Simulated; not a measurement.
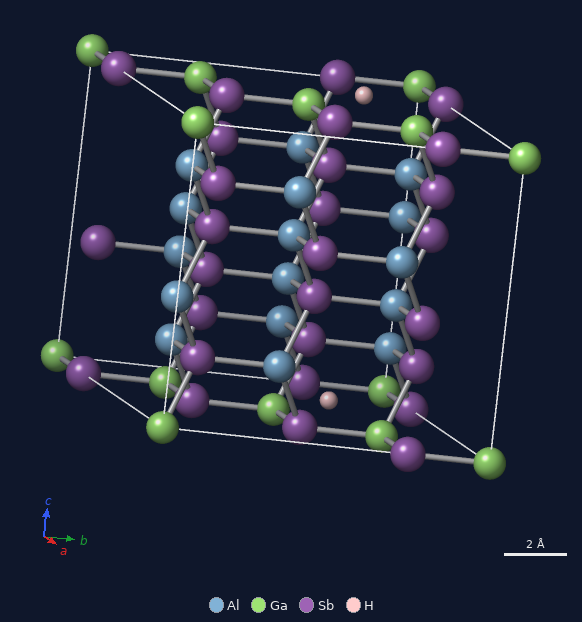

Fig. 1: The structure as given in the input (ball-and-stick view of the cell of the calculation, seen slightly off an axis). An atom can appear more than once, as a periodic image.

## Al16Ga4Sb20H: geometry relaxation (part 1 of 4)

Al16Ga4Sb20H (defect cell, 41 atoms in the cell), computed with DFT PBE, scalar-relativistic, plane waves, PAW, spin-polarised.

The structure derives from a Materials Project entry. It belongs to a series of runs on one base structure; here: H interstitial, charge +0, atoms relaxed at the host's cell.

**The program's output**
```
Engine: dft, x86_64-unknown-linux-gnu
Pseudopotentials: kind: paw
Pseudopotential: Al, paw, valence charge 3, recommended cutoff 420 eV (normal), Al.paw
Pseudopotential: Ga, paw, valence charge 13, recommended cutoff 420 eV (normal), Ga.paw
Pseudopotential: Sb, paw, valence charge 15, recommended cutoff 420 eV (normal), Sb.paw
Pseudopotential: H, paw, valence charge 1, recommended cutoff 420 eV (normal), H.paw
Functional definition: PBE
  parameter kappa = 0.804
  parameter beta = 0.06672455060314922
  exchange = pbe_x(kappa = kappa, mu = beta*pi^2/3)
  correlation = pbe_c(beta = beta)
Crystal: 41 atoms, lattice volume = 1204.973 Å³
Basis set: ecut = 420 eV, 23507 PW (Γ), exchange–correlation on 150×150×160 points (8 copies of the dense FFT grid, shifted against one another)
Bands: 243, of which v1, the nominal top of the filled ones, is band 201 counted from 1 (200 counted from 0)
Symmetry: 1 space group operations
Space group: P1 (ITA 1), of the structure as read, at distance tolerance 1.1e-4 Å
Magnetic group: BNS 1.1 (UNI 1), of the structure as read, at distance tolerance 1.1e-4 Å
k-points: 4 of 8 (time reversal used)
Non-local potential: Al, projectors of the file, l = 0: 2, l = 1: 2, l = 2: 1
Non-local potential: Ga, projectors of the file, l = 0: 2, l = 1: 2, l = 2: 3, l = 3: 1
Non-local potential: Sb, projectors of the file, l = 0: 2, l = 1: 2, l = 2: 2, l = 3: 2
Non-local potential: H, projectors of the file, l = 0: 2, l = 1: 1
PAW form: soft (Blöchl's): semilocal exchange-correlation on the pseudo side does not see the compensation charge
PAW one-centre angular grid: Al, 110 points (default); XC on 64 Gauss nodes
PAW one-centre angular grid: Ga, 590 points (default); XC on 64 Gauss nodes
PAW one-centre angular grid: Sb, 590 points (default); XC on 64 Gauss nodes
PAW one-centre angular grid: H, 110 points (default); XC on 64 Gauss nodes
Starting moments: Σ|m| = 1.001 μB on 11 of 41 sites
Initial wavefunctions: pseudopotential atomic-orbital guess
Functional: x = pbe(κ = 0.804, μ = 0.2195149727645171), c = pbe(β = 0.06672455060314922)
iter 1 solved again at ethr=2.26e-3 eV; its pass at ethr=3.10e-3 eV (dr2=9.07e0 eV) is discarded
SCF iter   1: F=—  HF=-153443.647941 eV  |F-HF|=—  |Δ(HF+E_count)|=         —  Δρ=1.39e-2 (↑1.39e-2 ↓1.32e-2)  dr2=9.06e0  dr2_m=1.11e-1  M=0.971 μB ∫|m|=0.973 μB  β_m=0.30  ethr=2.26e-3  ⟨swp⟩=2.0  Hψ=9744  notcnv=0
preconditioner: auto → Resta (q_TF=auto, 2.271 Å⁻¹)  ε∞=3.7  [insulator: Δε(μ)=0.022 eV  Ē_g=9.209 eV  σ=0.010 eV  W_gap=0.88  n_scr=240 (ndim 8)  ℏωp=15.2 eV  f_vac=0.000  D(μ)=8.18/eV (n_scr^D=24)  ε∞_Penn≈3.7]
spin=Collinear: Resta preconditioning applied to the charge; magnetization (m = ρ↑ − ρ↓) channel mixes plain (no charge-response kernel on spin).
SCF iter   2: F=—  HF=-153443.147701 eV  |F-HF|=—  |Δ(HF+E_count)|=   5.00e-1  Δρ=1.05e-2 (↑1.05e-2 ↓1.02e-2)  dr2=5.16e0  dr2_m=7.48e-2  M=1.000 μB ∫|m|=1.009 μB  β_m=0.30  ethr=2.26e-3  ⟨swp⟩=1.4  Hψ=1947  notcnv=0
SCF iter   3: F=—  HF=-153442.467997 eV  |F-HF|=—  |Δ(HF+E_count)|=   6.80e-1  Δρ=3.16e-3 (↑2.03e-3 ↓3.16e-3)  dr2=2.36e-1  dr2_m=4.47e-2  M=1.000 μB ∫|m|=1.026 μB  β_m=0.30  ethr=1.29e-3  ⟨swp⟩=3.5  Hψ=2959  notcnv=0
SCF iter   4: F=—  HF=-153442.514671 eV  |F-HF|=—  |Δ(HF+E_count)|=   4.67e-2  Δρ=1.95e-3 (↑1.64e-3 ↓1.95e-3)  dr2=4.89e-2  dr2_m=2.70e-2  M=1.000 μB ∫|m|=1.031 μB  β_m=0.30  ethr=5.87e-5  ⟨swp⟩=2.0  Hψ=3100  notcnv=0  defer=284
SCF iter   5: F=—  HF=-153442.557122 eV  |F-HF|=—  |Δ(HF+E_count)|=   4.25e-2  Δρ=1.36e-3 (↑1.36e-3 ↓1.31e-3)  dr2=1.54e-2  dr2_m=1.71e-2  M=1.000 μB ∫|m|=1.042 μB  β_m=0.30  ethr=1.22e-5  ⟨swp⟩=2.0  Hψ=2200  notcnv=0  defer=284
SCF iter   6: F=—  HF=-153442.586445 eV  |F-HF|=—  |Δ(HF+E_count)|=   2.93e-2  Δρ=1.09e-3 (↑1.09e-3 ↓9.58e-4)  dr2=2.29e-3  dr2_m=1.10e-2  M=1.000 μB ∫|m|=1.052 μB  β_m=0.30  ethr=3.85e-6  ⟨swp⟩=3.0  Hψ=2559  notcnv=0  defer=284
SCF iter   7: F=—  HF=-153442.596446 eV  |F-HF|=—  |Δ(HF+E_count)|=   1.00e-2  Δρ=8.15e-4 (↑7.96e-4 ↓8.15e-4)  dr2=6.81e-4  dr2_m=7.07e-3  M=1.000 μB ∫|m|=1.060 μB  β_m=0.30  ethr=5.71e-7  ⟨swp⟩=2.5  Hψ=2561  notcnv=0  defer=284
Mixer restart at iter 7: flushing history
spin-set hold released at iteration 7 (site moments contracting): the magnetisation degrees of freedom join the quasi-Newton model from the next iteration; the mixer history was flushed
SCF iter   8: F=—  HF=-153442.602031 eV  |F-HF|=—  |Δ(HF+E_count)|=   5.59e-3  Δρ=6.66e-4 (↑6.26e-4 ↓6.66e-4)  dr2=5.56e-4  dr2_m=4.54e-3  M=1.000 μB ∫|m|=1.068 μB  β_m=0.58  ethr=1.70e-7  ⟨swp⟩=3.0  Hψ=2722  notcnv=0  defer=284
SCF iter   9: F=—  HF=-153442.613106 eV  |F-HF|=—  |Δ(HF+E_count)|=   1.11e-2  Δρ=1.51e-4 (↑1.30e-4 ↓1.51e-4)  dr2=2.26e-4  dr2_m=1.94e-4  M=1.000 μB ∫|m|=1.096 μB  β_m=0.82  ethr=1.39e-7  ⟨swp⟩=4.4  Hψ=4294  notcnv=0  defer=284
SCF iter  10: F=—  HF=-153442.613701 eV  |F-HF|=—  |Δ(HF+E_count)|=   5.95e-4  Δρ=2.38e-5 (↑2.38e-5 ↓1.66e-5)  dr2=3.27e-5  dr2_m=6.70e-7  M=1.000 μB ∫|m|=1.103 μB  β_m=0.80  ethr=5.63e-8  ⟨swp⟩=3.0  Hψ=3297  notcnv=0  defer=284
SCF iter  11: F=-153442.613696 eV  HF=-153442.613701 eV  |F-HF|=4.90e-6  |Δ(HF+E_count)|=   3.47e-7  Δρ=9.62e-6 (↑9.62e-6 ↓8.36e-6)  dr2=4.84e-6  dr2_m=3.11e-8  M=1.000 μB ∫|m|=1.103 μB  ethr=3.90e-9  ⟨swp⟩=17.8  Hψ=18306  notcnv=0
SCF 1 converged in 11 iterations: F = -153442.613696 eV  dr2 = 4.84e-6
  greatest PAW one-centre occupation: 0.995 electrons in one spin orbital (limit 2), on the Sb atom at site 22 (counted from 0), in its partial waves of l = 2
relax step   1: F+E_penalty+E_count = -153442.61369567 eV  Δ(F+E_penalty+E_count) = +0.000e0 eV  max|allowed force component| = 1.448e-1 eV/Å  Δτ_max = 0.0000 Å  (11 SCF iters, dr2 threshold 1.56e-5 eV, accepted)
Initial density: handed on by an earlier stage of this run
Starting moments: Σ|m| = 1.001 μB on 11 of 41 sites; this step starts from the density that it was given
Initial wavefunctions: those handed on with the density
iter 1 solved again at ethr=2.75e-6 eV; its pass at ethr=3.10e-3 eV (dr2=1.10e-2 eV) is discarded
SCF iter   1: F=—  HF=-153442.614685 eV  |F-HF|=—  |Δ(HF+E_count)|=         —  Δρ=8.51e-4 (↑6.56e-4 ↓8.51e-4)  dr2=1.24e-2  dr2_m=1.93e-3  M=1.000 μB ∫|m|=1.107 μB  β_m=0.30  ethr=2.75e-6  ⟨swp⟩=3.0  Hψ=5767  notcnv=0  defer=291
preconditioner: auto → Resta (q_TF=auto, 2.271 Å⁻¹)  ε∞=3.7  [insulator: Δε(μ)=0.623 eV  Ē_g=9.295 eV  σ=0.010 eV  W_gap=1.00  n_scr=240 (ndim 8)  ℏωp=15.2 eV  f_vac=0.024  D(μ)=0.00/eV (n_scr^D=0)  ε∞_Penn≈3.7]
spin=Collinear: Resta preconditioning applied to the charge; magnetization (m = ρ↑ − ρ↓) channel mixes plain (no charge-response kernel on spin).
SCF iter   2: F=—  HF=-153442.615649 eV  |F-HF|=—  |Δ(HF+E_count)|=   9.64e-4  Δρ=6.03e-4 (↑4.84e-4 ↓6.03e-4)  dr2=6.02e-3  dr2_m=1.06e-3  M=1.000 μB ∫|m|=1.107 μB  β_m=0.65  ethr=2.75e-6  ⟨swp⟩=2.0  Hψ=1884  notcnv=0  defer=291
SCF iter   3: F=—  HF=-153442.617530 eV  |F-HF|=—  |Δ(HF+E_count)|=   1.88e-3  Δρ=7.08e-5 (↑6.27e-5 ↓7.08e-5)  dr2=1.33e-4  dr2_m=2.67e-5  M=1.000 μB ∫|m|=1.106 μB  β_m=0.71  ethr=1.50e-6  ⟨swp⟩=2.5  Hψ=2829  notcnv=0  defer=291
SCF iter   4: F=—  HF=-153442.617732 eV  |F-HF|=—  |Δ(HF+E_count)|=   2.02e-4  Δρ=2.77e-5 (↑2.52e-5 ↓2.77e-5)  dr2=1.54e-5  dr2_m=4.95e-6  M=1.000 μB ∫|m|=1.106 μB  β_m=0.78  ethr=3.32e-8  ⟨swp⟩=2.4  Hψ=2465  notcnv=0  defer=291
SCF iter   5: F=—  HF=-153442.617746 eV  |F-HF|=—  |Δ(HF+E_count)|=   1.39e-5  Δρ=1.29e-5 (↑1.25e-5 ↓1.29e-5)  dr2=3.87e-6  dr2_m=1.06e-6  M=1.000 μB ∫|m|=1.106 μB  β_m=0.75  ethr=3.84e-9  ⟨swp⟩=2.4  Hψ=2460  notcnv=0  defer=291
iter 6 did not close the SCF: its close was put off for a magnetic moment that had not settled (scf_convergence_deferred on its scf_iter line)
SCF iter   6: F=-153442.617747 eV  HF=-153442.617748 eV  |F-HF|=3.02e-7  |Δ(HF+E_count)|=   1.85e-6  Δρ=4.94e-6 (↑4.94e-6 ↓4.63e-6)  dr2=6.70e-7  dr2_m=1.54e-7  M=1.000 μB ∫|m|=1.106 μB  β_m=0.75  ethr=3.27e-10  ⟨swp⟩=18.5  Hψ=18096  notcnv=0
iter 7 did not close the SCF: its close was put off for a magnetic moment that had not settled (scf_convergence_deferred on its scf_iter line)
SCF iter   7: F=-153442.617748 eV  HF=-153442.617748 eV  |F-HF|=2.51e-8  |Δ(HF+E_count)|=   3.53e-7  Δρ=1.74e-6 (↑1.74e-6 ↓1.30e-6)  dr2=6.92e-8  dr2_m=1.28e-8  M=1.000 μB ∫|m|=1.106 μB  β_m=0.81  ethr=1.67e-10  ⟨swp⟩=6.9  Hψ=11803  notcnv=0
SCF iter   8: F=-153442.617748 eV  HF=-153442.617748 eV  |F-HF|=7.28e-10  |Δ(HF+E_count)|=   6.37e-8  Δρ=3.94e-7 (↑3.94e-7 ↓3.26e-7)  dr2=8.81e-9  dr2_m=3.38e-10  M=1.000 μB ∫|m|=1.105 μB  ethr=1.73e-11  ⟨swp⟩=6.2  Hψ=11109  notcnv=0
SCF 2 converged in 8 iterations: F = -153442.617748 eV  dr2 = 8.81e-9
[... from here on the iterations of each SCF are left out, up to the last one ...]
relax step   2: F+E_penalty+E_count = -153442.61774803 eV  Δ(F+E_penalty+E_count) = -4.052e-3 eV  max|allowed force component| = 1.655e-1 eV/Å  Δτ_max = 0.0620 Å  (8 SCF iters, dr2 threshold 1.31e-6 eV, accepted)
[... from here on the SCF iterations and repeated set-up lines of each step are left out, up to the last step ...]
SCF 3 converged in 7 iterations: F = -153442.629801 eV  dr2 = 1.32e-8
relax step   3: F+E_penalty+E_count = -153442.62980102 eV  Δ(F+E_penalty+E_count) = -1.205e-2 eV  max|allowed force component| = 9.340e-2 eV/Å  Δτ_max = 0.0478 Å  (7 SCF iters, dr2 threshold 1.71e-6 eV, accepted)
SCF 4 converged in 8 iterations: F = -153442.658088 eV  dr2 = 1.92e-8
relax step   4: F+E_penalty+E_count = -153442.65808781 eV  Δ(F+E_penalty+E_count) = -2.829e-2 eV  max|allowed force component| = 1.600e-1 eV/Å  Δτ_max = 0.1970 Å  (8 SCF iters, dr2 threshold 2.78e-6 eV, accepted)
SCF 5 converged in 7 iterations: F = -153442.699597 eV  dr2 = 2.28e-7
relax step   5: F+E_penalty+E_count = -153442.69959659 eV  Δ(F+E_penalty+E_count) = -4.151e-2 eV  max|allowed force component| = 1.702e-1 eV/Å  Δτ_max = 0.1951 Å  (7 SCF iters, dr2 threshold 8.15e-6 eV, accepted)
SCF 6 converged in 7 iterations: F = -153442.736553 eV  dr2 = 2.31e-7
relax step   6: F+E_penalty+E_count = -153442.73655300 eV  Δ(F+E_penalty+E_count) = -3.696e-2 eV  max|allowed force component| = 1.227e-1 eV/Å  Δτ_max = 0.1926 Å  (7 SCF iters, dr2 threshold 2.90e-5 eV, accepted)
SCF 7 converged in 7 iterations: F = -153442.756538 eV  dr2 = 1.11e-7
relax step   7: F+E_penalty+E_count = -153442.75653768 eV  Δ(F+E_penalty+E_count) = -1.998e-2 eV  max|allowed force component| = 1.343e-1 eV/Å  Δτ_max = 0.1956 Å  (7 SCF iters, dr2 threshold 7.82e-6 eV, accepted)
SCF 8 converged in 7 iterations: F = -153442.780986 eV  dr2 = 6.66e-8
relax step   8: F+E_penalty+E_count = -153442.78098610 eV  Δ(F+E_penalty+E_count) = -2.445e-2 eV  max|allowed force component| = 2.782e-1 eV/Å  Δτ_max = 0.1548 Å  (7 SCF iters, dr2 threshold 9.37e-6 eV, accepted)
SCF 9 converged in 6 iterations: F = -153442.804644 eV  dr2 = 8.27e-7
relax step   9: F+E_penalty+E_count = -153442.80464434 eV  Δ(F+E_penalty+E_count) = -2.366e-2 eV  max|allowed force component| = 4.451e-1 eV/Å  Δτ_max = 0.1986 Å  (6 SCF iters, dr2 threshold 7.74e-5 eV, accepted)
SCF 10 converged in 5 iterations: F = -153442.862598 eV  dr2 = 4.45e-6
relax step  10: F+E_penalty+E_count = -153442.86259774 eV  Δ(F+E_penalty+E_count) = -5.795e-2 eV  max|allowed force component| = 1.402e-1 eV/Å  Δτ_max = 0.2000 Å  (5 SCF iters, dr2 threshold 1.00e-4 eV, accepted)
SCF 11 converged in 8 iterations: F = -153442.861883 eV  dr2 = 5.62e-9
relax step  11: F+E_penalty+E_count = -153442.86188342 eV  Δ(F+E_penalty+E_count) = +7.143e-4 eV  max|allowed force component| = 1.899e-1 eV/Å  Δτ_max = 0.0662 Å  (8 SCF iters, dr2 threshold 1.95e-6 eV, rejected (line search))
SCF 12 converged in 8 iterations: F = -153442.868300 eV  dr2 = 4.79e-9
relax step  12: F+E_penalty+E_count = -153442.86830041 eV  Δ(F+E_penalty+E_count) = -5.703e-3 eV  max|allowed force component| = 6.687e-2 eV/Å  Δτ_max = 0.0322 Å  (8 SCF iters, accepted)
SCF 13 converged in 7 iterations: F = -153442.874648 eV  dr2 = 1.54e-8
relax step  13: F+E_penalty+E_count = -153442.87464779 eV  Δ(F+E_penalty+E_count) = -6.347e-3 eV  max|allowed force component| = 2.197e-2 eV/Å  Δτ_max = 0.1000 Å  (7 SCF iters, accepted)
SCF iter   1: F=—  HF=-153442.875614 eV  |F-HF|=—  |Δ(HF+E_count)|=         —  Δρ=3.00e-4 (↑3.00e-4 ↓2.84e-4)  dr2=2.08e-3  dr2_m=1.66e-4  M=1.000 μB ∫|m|=1.096 μB  β_m=0.30  ethr=5.10e-6  ⟨swp⟩=4.0  Hψ=4350  notcnv=0  defer=295
preconditioner: auto → Resta (q_TF=auto, 2.271 Å⁻¹)  ε∞=3.7  [insulator: Δε(μ)=0.210 eV  Ē_g=9.302 eV  σ=0.010 eV  W_gap=1.00  n_scr=240 (ndim 8)  ℏωp=15.2 eV  f_vac=0.024  D(μ)=0.00/eV (n_scr^D=0)  ε∞_Penn≈3.7]
spin=Collinear: Resta preconditioning applied to the charge; magnetization (m = ρ↑ − ρ↓) channel mixes plain (no charge-response kernel on spin).
SCF iter   2: F=—  HF=-153442.875579 eV  |F-HF|=—  |Δ(HF+E_count)|=   3.49e-5  Δρ=2.18e-4 (↑2.18e-4 ↓2.03e-4)  dr2=1.08e-3  dr2_m=8.84e-5  M=1.000 μB ∫|m|=1.096 μB  β_m=0.65  ethr=5.20e-7  ⟨swp⟩=2.0  Hψ=2455  notcnv=0  defer=295
SCF iter   3: F=—  HF=-153442.875596 eV  |F-HF|=—  |Δ(HF+E_count)|=   1.69e-5  Δρ=1.72e-5 (↑1.72e-5 ↓1.48e-5)  dr2=1.06e-5  dr2_m=7.02e-7  M=1.000 μB ∫|m|=1.095 μB  β_m=0.69  ethr=2.70e-7  ⟨swp⟩=2.0  Hψ=3257  notcnv=0  defer=295
SCF iter   4: F=—  HF=-153442.875709 eV  |F-HF|=—  |Δ(HF+E_count)|=   1.13e-4  Δρ=6.36e-6 (↑6.36e-6 ↓5.64e-6)  dr2=1.05e-6  dr2_m=1.30e-7  M=1.000 μB ∫|m|=1.095 μB  β_m=0.81  ethr=2.65e-9  ⟨swp⟩=2.5  Hψ=3257  notcnv=0  defer=295
SCF iter   5: F=—  HF=-153442.875710 eV  |F-HF|=—  |Δ(HF+E_count)|=   8.12e-7  Δρ=2.12e-6 (↑2.12e-6 ↓1.91e-6)  dr2=1.53e-7  dr2_m=1.41e-8  M=1.000 μB ∫|m|=1.095 μB  β_m=0.80  ethr=2.62e-10  ⟨swp⟩=2.0  Hψ=2849  notcnv=0  defer=295
iter 6 did not close the SCF: its close was put off for a magnetic moment that had not settled (scf_convergence_deferred on its scf_iter line)
SCF iter   6: F=-153442.875710 eV  HF=-153442.875710 eV  |F-HF|=4.07e-8  |Δ(HF+E_count)|=   7.81e-8  Δρ=8.92e-7 (↑8.92e-7 ↓8.71e-7)  dr2=2.99e-8  dr2_m=1.76e-9  M=1.000 μB ∫|m|=1.095 μB  β_m=0.70  ethr=2.49e-11  ⟨swp⟩=16.0  Hψ=14382  notcnv=0
SCF iter   7: F=-153442.875710 eV  HF=-153442.875710 eV  |F-HF|=3.75e-9  |Δ(HF+E_count)|=   4.25e-9  Δρ=3.01e-7 (↑2.97e-7 ↓3.01e-7)  dr2=3.76e-9  dr2_m=3.69e-10  M=1.000 μB ∫|m|=1.095 μB  ethr=7.46e-12  ⟨swp⟩=5.5  Hψ=10058  notcnv=0
SCF 14 converged in 7 iterations: F = -153442.875710 eV  dr2 = 3.76e-9
relax step  14: F+E_penalty+E_count = -153442.87571023 eV  Δ(F+E_penalty+E_count) = -1.062e-3 eV  max|allowed force component| = 1.667e-2 eV/Å  Δτ_max = 0.0400 Å  (7 SCF iters, accepted)
```

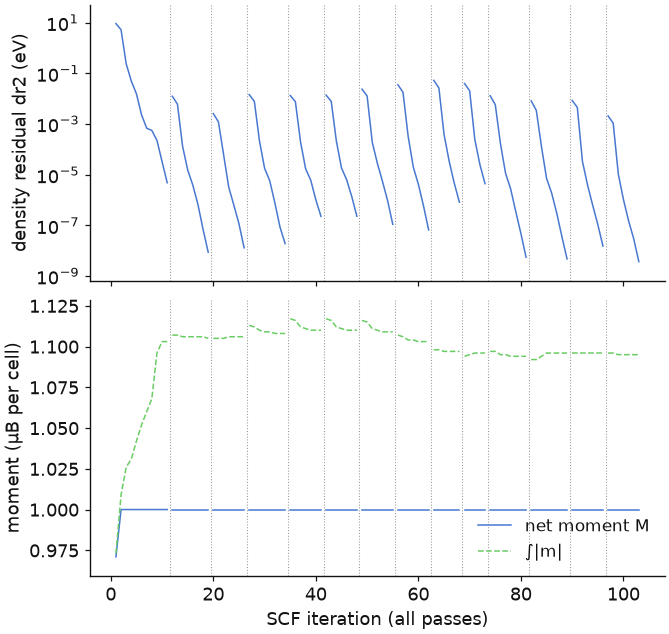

Fig. 2: Convergence of the self-consistent field: density residual dr2 and magnetic moment against the SCF iteration. The dotted lines part the SCF passes of the relaxation: geometry steps, rejected trials and re-solves on a re-selected basis. The 14 passes take 5 to 11 iterations each, 103 in all. The net moment stays at 1.0 μB per cell.

Run time: the PBE relaxation behind this (41 atoms in its input) took 24 min of wall time on 4 threads of Intel Xeon Platinum 8375C (Ice Lake), with a peak memory of 5.7 GiB. The command was `dft run input.yaml --threads 4 --pin off --max-ram 10240MiB --backend cpu --events-out ev --progress --plain --runs-dir out`. The machine was shared with other jobs. The program was a development build.
